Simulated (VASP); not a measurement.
# Density of states of Ni by spin

Nickel (Ni) in the cubic space group Fm3̄m; a = 3.423 Å. An LDA calculation by VASP (14 × 14 × 14 k-points). The cell was relaxed with LDA. Zero is the Fermi level. The minority spin is drawn downwards.

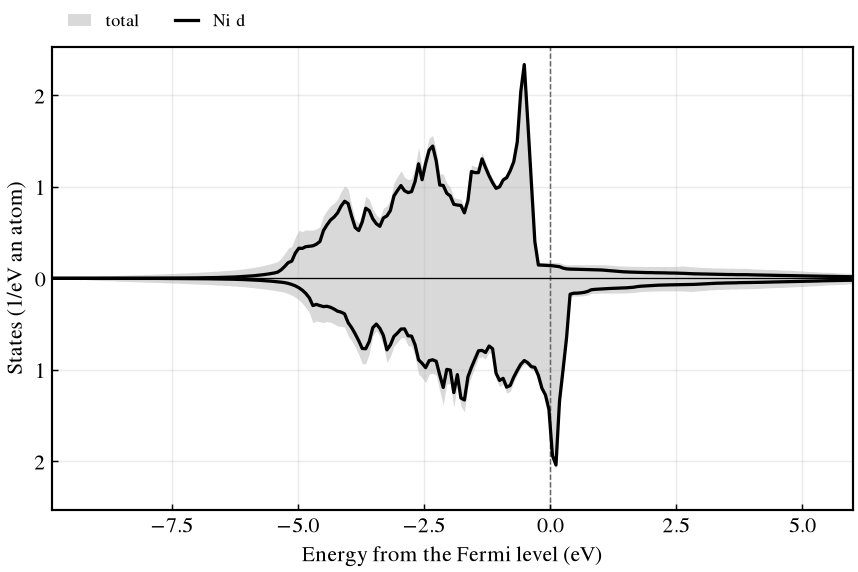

The two spins differ by 0.55 electrons an atom: a spin moment of 0.55 μB. At the Fermi level the majority spin has 0.18 and the minority spin 1.6 states per eV and atom, 9.3 times as many in the minority spin. Centres of the Ni d states: −2.0 eV for the majority spin and −1.4 eV for the minority spin, so exchange splits them by 0.6 eV. The curves by orbital count only what lies inside spheres round the atoms.

Cost of the run (VASP, SCF and DOS, LDA, spin-polarised, Ni, 1 atom, k-mesh 14×14×14, cutoff 400 eV): 7 s of wall time on 2 MPI ranks of AMD EPYC 9R45 (Zen 5), shared host.
